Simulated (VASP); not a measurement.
Pd: core levels calculation (part 1 of 2)

System: Pd (8 atoms in the cell).
Method: Kohn-Sham DFT of a periodic cell, PBEsol, VASP PAW PBE potentials, recommended, no spin polarisation (VASP 6.6.1).

The structure derives from an entry of the Crystallography Open Database.

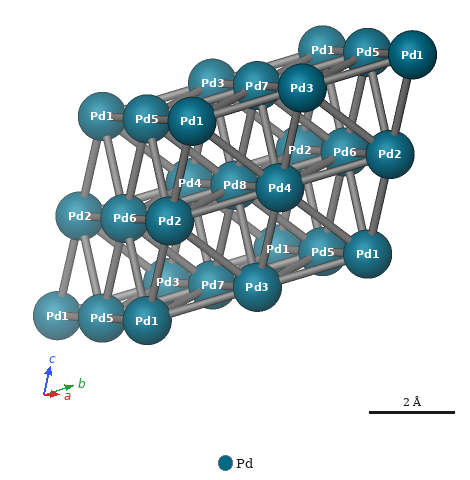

The input geometry (ball-and-stick view of the cell of the calculation, seen at an oblique angle; atoms are numbered from 1 in the order of the input).

### INCAR
```
PREC = Accurate
ENCUT = 300
EDIFF = 1E-6
ISMEAR = 1
SIGMA = 0.1
LREAL = False
LASPH = True
NELM = 100
ALGO = Normal
ISIF = 2
LWAVE = False
LCHARG = False
GGA = PS
ICORELEVEL = 1
KPAR = 4
```

### KPOINTS
```
Automatic mesh
0
Gamma
  7 7 7
```

### POSCAR
```
Pd
1.0
    0.0000000000      3.8930000000      3.8930000000
    3.8930000000      0.0000000000      3.8930000000
    3.8930000000      3.8930000000      0.0000000000
Pd
8
Direct
    0.0000000000      0.0000000000      0.0000000000
    0.0000000000      0.0000000000      0.5000000000
    0.0000000000      0.5000000000      0.0000000000
    0.0000000000      0.5000000000      0.5000000000
    0.5000000000      0.0000000000      0.0000000000
    0.5000000000      0.0000000000      0.5000000000
    0.5000000000      0.5000000000      0.0000000000
    0.5000000000      0.5000000000      0.5000000000
```

Command:
```bash
cat potpaw_PBE.64/Pd/POTCAR > POTCAR
mpirun -np 4 vasp_std > vasp.out
```

### OSZICAR
```
N       E                     dE             d eps       ncg     rms          rms(c)
DAV:   1     0.384594613080E+03    0.38459E+03   -0.28862E+04  1920   0.105E+03
DAV:   2    -0.382733288482E+02   -0.42287E+03   -0.39785E+03  2128   0.289E+02
DAV:   3    -0.506456978292E+02   -0.12372E+02   -0.11928E+02  2048   0.519E+01
DAV:   4    -0.507668639143E+02   -0.12117E+00   -0.12108E+00  2024   0.518E+00
DAV:   5    -0.507690535822E+02   -0.21897E-02   -0.21896E-02  2096   0.703E-01    0.233E+01
DAV:   6    -0.477608448201E+02    0.30082E+01   -0.10323E+01  1928   0.185E+01    0.105E+01
DAV:   7    -0.476663545793E+02    0.94490E-01   -0.99963E-02  2016   0.136E+00    0.538E+00
DAV:   8    -0.476352421522E+02    0.31112E-01   -0.12151E-02  1944   0.602E-01    0.309E-01
DAV:   9    -0.476350734958E+02    0.16866E-03   -0.77470E-04  2048   0.154E-01    0.513E-02
DAV:  10    -0.476351126528E+02   -0.39157E-04   -0.65926E-05  1960   0.458E-02    0.180E-02
DAV:  11    -0.476351081265E+02    0.45263E-05   -0.46469E-06  1760   0.128E-02    0.198E-03
DAV:  12    -0.476351086060E+02   -0.47952E-06   -0.91490E-08  1008   0.142E-03
   1 F= -.47635109E+02 E0= -.47630075E+02  d E =-.151004E-01
```

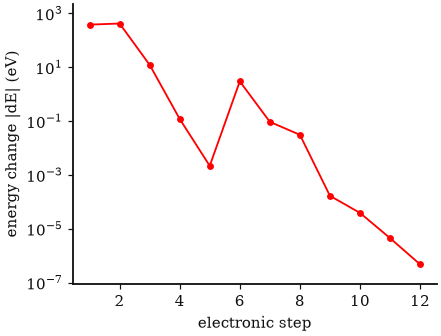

Convergence of the self-consistent field: energy change |dE| against the electronic step. It takes 12 electronic steps. The density is held fixed in the first few steps, and dE rises again when its update begins.

### Parts of OUTCAR
```
PREC = Accurate
   ENCUT = 300
   EDIFF = 1E-6
   ISMEAR = 1
   LREAL = False
   LASPH = True
   NELM = 100
   ISIF = 2
   GGA = PS

 ion  position               nearest neighbor table
   1  0.000  0.000  0.000-   2 2.75   3 2.75   5 2.75   2 2.75   4 2.75   6 2.75   3 2.75   4 2.75
                             7 2.75   5 2.75   6 2.75   7 2.75
   2  0.000  0.000  0.500-   1 2.75   4 2.75   6 2.75   1 2.75   3 2.75   5 2.75   3 2.75   4 2.75
                             8 2.75   5 2.75   6 2.75   8 2.75
   3  0.000  0.500  0.000-   1 2.75   4 2.75   7 2.75   2 2.75   4 2.75   8 2.75   1 2.75   2 2.75
                             5 2.75   5 2.75   7 2.75   8 2.75
   4  0.000  0.500  0.500-   2 2.75   3 2.75   8 2.75   1 2.75   3 2.75   7 2.75   1 2.75   2 2.75
                             6 2.75   6 2.75   7 2.75   8 2.75
   5  0.500  0.000  0.000-   1 2.75   6 2.75   7 2.75   2 2.75   6 2.75   8 2.75   3 2.75   7 2.75
                             8 2.75   1 2.75   2 2.75   3 2.75
   6  0.500  0.000  0.500-   2 2.75   5 2.75   8 2.75   1 2.75   5 2.75   7 2.75   4 2.75   7 2.75
                             8 2.75   1 2.75   2 2.75   4 2.75
   7  0.500  0.500  0.000-   3 2.75   5 2.75   8 2.75   4 2.75   6 2.75   8 2.75   1 2.75   5 2.75
                             6 2.75   1 2.75   3 2.75   4 2.75
   8  0.500  0.500  0.500-   4 2.75   6 2.75   7 2.75   3 2.75   5 2.75   7 2.75   2 2.75   5 2.75
                             6 2.75   2 2.75   3 2.75   4 2.75

  LATTYP: Found a face centered cubic cell.
 ALAT       =     7.7860000000

  Lattice vectors:

 A1 = (   0.0000000000,   3.8930000000,   3.8930000000)
 A2 = (   3.8930000000,   0.0000000000,   3.8930000000)
 A3 = (   3.8930000000,   3.8930000000,   0.0000000000)

Analysis of symmetry for initial positions (statically):
=====================================================================
 Subroutine PRICEL returns following result:

  LATTYP: Found a face centered cubic cell.
 ALAT       =     3.8930000000

  Lattice vectors:

 A1 = (   0.0000000000,   1.9465000000,   1.9465000000)
 A2 = (   1.9465000000,   0.0000000000,   1.9465000000)
 A3 = (   1.9465000000,   1.9465000000,   0.0000000000)

   8 primitive cells build up your supercell.

 Routine SETGRP: Setting up the symmetry group for a
 face centered cubic supercell.

 Subroutine GETGRP returns: Found 48 space group operations
 (whereof 48 operations were pure point group operations)
 out of a pool of 48 trial point group operations.

The static configuration has the point symmetry O_h .

Analysis of symmetry for dynamics (positions and initial velocities):
=====================================================================
 Subroutine PRICEL returns following result:

  LATTYP: Found a face centered cubic cell.
 ALAT       =     3.8930000000

  Lattice vectors:

 A1 = (   0.0000000000,   1.9465000000,   1.9465000000)
 A2 = (   1.9465000000,   0.0000000000,   1.9465000000)
 A3 = (   1.9465000000,   1.9465000000,   0.0000000000)

   8 primitive cells build up your supercell.

 Routine SETGRP: Setting up the symmetry group for a
 face centered cubic supercell.

 Subroutine GETGRP returns: Found 48 space group operations
 (whereof 48 operations were pure point group operations)
 out of a pool of 48 trial point group operations.

The dynamic configuration has the point symmetry O_h .

 Subroutine INISYM returns: Found 48 space group operations
 (whereof 48 operations are pure point group operations),
 and found     8 'primitive' translations

----------------------------------------------------------------------------------------

                                     Primitive cell

  volume of cell :      14.7500

  direct lattice vectors                    reciprocal lattice vectors
     0.000000000  1.946500000  1.946500000    -0.256871307  0.256871307  0.256871307
     1.946500000  0.000000000  1.946500000     0.256871307 -0.256871307  0.256871307
     1.946500000  1.946500000  0.000000000     0.256871307  0.256871307 -0.256871307

  length of vectors
     2.752766699  2.752766699  2.752766699     0.444914156  0.444914156  0.444914156

  position of ions in fractional coordinates (direct lattice)
     0.000000000  0.000000000  0.000000000

  ion indices of the primitive-cell ions
   primitive index   ion index
                 1           1

----------------------------------------------------------------------------------------

 KPOINTS: Automatic mesh

Automatic generation of k-mesh.
 Grid dimensions read from file:
 generate k-points for:    7    7    7

 Generating k-lattice:

  Cartesian coordinates                     Fractional coordinates (reciprocal lattice)
    -0.018347951  0.018347951  0.018347951     0.142857143  0.000000000  0.000000000
     0.018347951 -0.018347951  0.018347951     0.000000000  0.142857143  0.000000000
     0.018347951  0.018347951 -0.018347951     0.000000000  0.000000000  0.142857143

  Length of vectors
     0.031779583  0.031779583  0.031779583

  Shift w.r.t. Gamma in fractional coordinates (k-lattice)
     0.000000000  0.000000000  0.000000000

 Subroutine IBZKPT returns following result:
 ===========================================

 Found     20 irreducible k-points:

 Following reciprocal coordinates:
            Coordinates               Weight
  0.000000  0.000000  0.000000      1.000000
  0.142857  0.000000  0.000000      8.000000
  0.285714  0.000000  0.000000      8.000000
  0.428571  0.000000  0.000000      8.000000
  0.142857  0.142857  0.000000      6.000000
  0.285714  0.142857  0.000000     24.000000
  0.428571  0.142857  0.000000     24.000000
 -0.428571  0.142857  0.000000     24.000000
 -0.285714  0.142857  0.000000     24.000000
 -0.142857  0.142857  0.000000     12.000000
  0.285714  0.285714  0.000000      6.000000
  0.428571  0.285714  0.000000     24.000000
 -0.428571  0.285714  0.000000     24.000000
 -0.285714  0.285714  0.000000     12.000000
  0.428571  0.428571  0.000000      6.000000
 -0.428571  0.428571  0.000000     12.000000
  0.428571  0.285714  0.142857     24.000000
 -0.428571  0.285714  0.142857     48.000000
 -0.428571  0.428571  0.142857     24.000000
 -0.285714  0.428571  0.142857     24.000000
   k-points           NKPTS =     20   k-points in BZ     NKDIM =     20   number of bands    NBANDS=     48
   number of dos      NEDOS =    301   number of ions     NIONS =      8
   total plane-waves  NPLWV =  32768
   dimension x,y,z NGX =    32 NGY =   32 NGZ =   32
   dimension x,y,z NGXF=    64 NGYF=   64 NGZF=   64
   ions per type =               8
   NGX,Y,Z   is equivalent  to a cutoff of   9.66,  9.66,  9.66 a.u.
   NGXF,Y,Z  is equivalent  to a cutoff of  19.33, 19.33, 19.33 a.u.
 SYSTEM =  unknown system
   PREC   = accura    normal or accurate (medium, high low for compatibility)
   ISTART =      0    job   : 0-new  1-cont  2-samecut
   ICHARG =      2    charge: 1-file 2-atom 10-const
   ISPIN  =      1    spin polarized calculation?
   LNONCOLLINEAR =      F non collinear calculations
   LSORBIT =      F    spin-orbit coupling
   LASPH  =      T    aspherical Exc in radial PAW
   ENCUT  =  300.0 eV  22.05 Ry    4.70 a.u.   7.78  7.78  7.78*2*pi/ulx,y,z
   NELM   =    100;   NELMIN=  2; NELMDL= -5     # of ELM steps
   EDIFF  = 0.1E-05   stopping-criterion for ELM
   LREAL  =      F    real-space projection
   EDIFFG = 0.1E-04   stopping-criterion for IOM
   NSW    =      0    number of steps for IOM
   IBRION =     -1    ionic relax: 0-MD 1-quasi-New 2-CG
   NFREE  =      0    steps in history (QN), initial steepest desc. (CG)
   ISIF   =      2    stress and relaxation
   ISYM   =      2    0-nonsym 1-usesym 2-fastsym
   POTIM  = 0.5000    time-step for ionic-motion
   TEBEG  =    0.0;   TEEND  =   0.0 temperature during run
   PSTRESS=    0.0 pullay stress
   NELECT =      80.0000    total number of electrons
   NUPDOWN=      -1.0000    fix difference up-down
   EMIN   =  10.00;   EMAX   =-10.00  energy-range for DOS
   EFERMI =   0.00;   METHOD = LEGACY
   ISMEAR =     1;   SIGMA  =   0.10  broadening in eV -4-tet -1-fermi 0-gaus
   EFERMI_NEDOS =   21; number of points for ismear=-14 and -15
   IALGO  =     38    algorithm
   IMIX   =      4    mixing-type and parameters
     AMIX     =   0.40;   BMIX     =  1.00
     AMIX_MAG =   1.60;   BMIX_MAG =  1.00
  volume/ion in A,a.u.               =      14.75        99.54
  Fermi-wavevector in a.u.,A,eV,Ry     =   1.438171  2.717748 28.141404  2.068335
  Thomas-Fermi vector in A             =   2.557167
   LORBIT       =      0    0 simple, 1 ext, 2 COOP (PROOUT), +10 PAW based schemes
   GGA     = PS    functional components
   LHFCALC =     F    Hartree Fock is set to
   AEXX    =    0.0000 exact exchange contribution
   IVDW    =     0    specifies the selected vdW correction
   LEPSILON=     F    determine dielectric tensor
   LRPA    =     F    only Hartree local field effects (RPA)
 non-spin polarized calculation
 Methfessel and Paxton  Order N= 1 SIGMA  =   0.10
  energy-cutoff  :      300.00
  volume of cell :      118.00
 maximum number of plane-waves:      1411
   NGX = 15   NGY = 15   NGZ = 15

 number of electron      79.9999992 magnetization

 Free energy of the ion-electron system (eV)
  ---------------------------------------------------
  ext. energy  EPLUGINS =         0.00000000
  ---------------------------------------------------
  free energy    TOTEN  =       -47.63510861 eV

  energy without entropy =      -47.62000824  energy(sigma->0) =      -47.63007515

 the core state eigenenergies are
   1-  1s -24150.9560  2s  -3517.3090  2p  -3152.0651  3s   -625.6568  3p   -505.6541
       3d   -315.2064  4s    -74.5537  4p    -40.2460
   2-  1s -24150.9560  2s  -3517.3090  2p  -3152.0651  3s   -625.6568  3p   -505.6541
       3d   -315.2064  4s    -74.5537  4p    -40.2460
   3-  1s -24150.9560  2s  -3517.3090  2p  -3152.0651  3s   -625.6568  3p   -505.6541
       3d   -315.2064  4s    -74.5537  4p    -40.2460
   4-  1s -24150.9560  2s  -3517.3090  2p  -3152.0651  3s   -625.6568  3p   -505.6541
       3d   -315.2064  4s    -74.5537  4p    -40.2460
   5-  1s -24150.9560  2s  -3517.3090  2p  -3152.0651  3s   -625.6568  3p   -505.6541
       3d   -315.2064  4s    -74.5537  4p    -40.2460
   6-  1s -24150.9560  2s  -3517.3090  2p  -3152.0651  3s   -625.6568  3p   -505.6541
       3d   -315.2064  4s    -74.5537  4p    -40.2460
   7-  1s -24150.9560  2s  -3517.3090  2p  -3152.0651  3s   -625.6568  3p   -505.6541
       3d   -315.2064  4s    -74.5537  4p    -40.2460
   8-  1s -24150.9560  2s  -3517.3090  2p  -3152.0651  3s   -625.6568  3p   -505.6541
       3d   -315.2064  4s    -74.5537  4p    -40.2460

 E-fermi :   9.6230     XC(G=0): -13.3834     alpha+bet :-16.6946

 val. band max:        9.6213165244   @ k =  -0.2857   0.1429   0.0000
 cond. band min:       9.6265819631   @ k =  -0.2857   0.4286   0.1429
 fundamental gap:      0.0052654387
 Fermi energy:         9.6230048654
```

The VASP run behind this (8 atoms in its input) took 13 s on 4 MPI ranks of Intel Xeon Platinum 8559C (Emerald Rapids). The host was shared with other jobs, which can slow a run.
